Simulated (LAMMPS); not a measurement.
System: Cu, space group Fm-3m (No. 225).

Structure:
```yaml
crystal:
  lattice:
    - [0.00000, 1.80750, 1.80750]
    - [1.80750, 0.00000, 1.80750]
    - [1.80750, 1.80750, 0.00000]
  atoms:
    - { symbol: Cu, position: [0.00000, 0.00000, 0.00000] }
```

How it was computed, with LAMMPS 22 Jul 2025 update 4: interatomic potential or force field; energies at scaled volumes of the given cell, shape and fractions fixed unless a setting frees them, counted from the fit's minimum, third-order Birch-Murnaghan fit.

```
   setting    value
    method     MEAM
potentials  Cu.meam
```

Describe the result: the energy and pressure against volume. The volume takes the values 9.45, 10.18, 10.92, 11.67, 12.40, 13.13, 13.88, 14.62, 15.35 Å³/atom.

A third-order Birch–Murnaghan fit gives V0 = 11.86 Å³/atom, B0 = 137 GPa and B′ = 4.4. The energy is 316 meV/atom at volume 9.45 Å³/atom and 276 meV/atom at 15.35 Å³/atom; the lowest computed point is at volume 11.67 Å³/atom (1 meV/atom), and no other minimum shows. The pressure falls from 51.21 GPa at volume 9.45 Å³/atom to −19.87 GPa at 15.35 Å³/atom, and changes sign near 11.88 Å³/atom.

```json
{"volume (Å³/atom)": "9.45", "energy (meV/atom)": "316", "pressure (GPa)": "51.21"}
{"volume (Å³/atom)": "10.18", "energy (meV/atom)": "134", "pressure (GPa)": "29.40"}
{"volume (Å³/atom)": "10.92", "energy (meV/atom)": "37", "pressure (GPa)": "13.60"}
{"volume (Å³/atom)": "11.67", "energy (meV/atom)": "1", "pressure (GPa)": "2.33"}
{"volume (Å³/atom)": "12.40", "energy (meV/atom)": "10", "pressure (GPa)": "-5.60"}
{"volume (Å³/atom)": "13.13", "energy (meV/atom)": "49", "pressure (GPa)": "-11.26"}
{"volume (Å³/atom)": "13.88", "energy (meV/atom)": "111", "pressure (GPa)": "-15.29"}
{"volume (Å³/atom)": "14.62", "energy (meV/atom)": "189", "pressure (GPa)": "-18.06"}
{"volume (Å³/atom)": "15.35", "energy (meV/atom)": "276", "pressure (GPa)": "-19.87"}
```

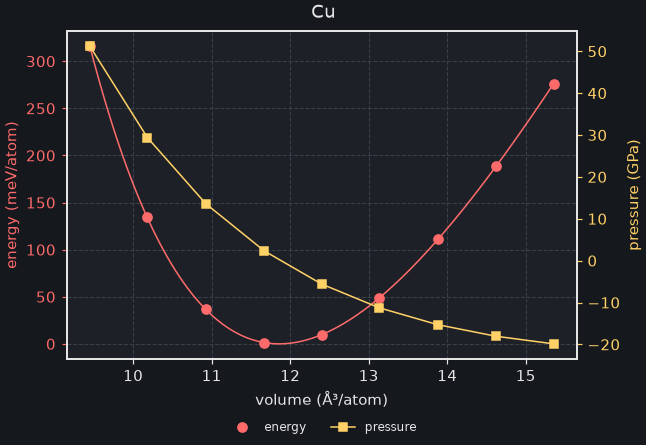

Cost: the LAMMPS run behind this took 0.09 s of wall time on one thread of Arm Neoverse V1. Command: `lmp -in in.lammps -log none -nocite`. The host was shared with other jobs, which can slow a run.
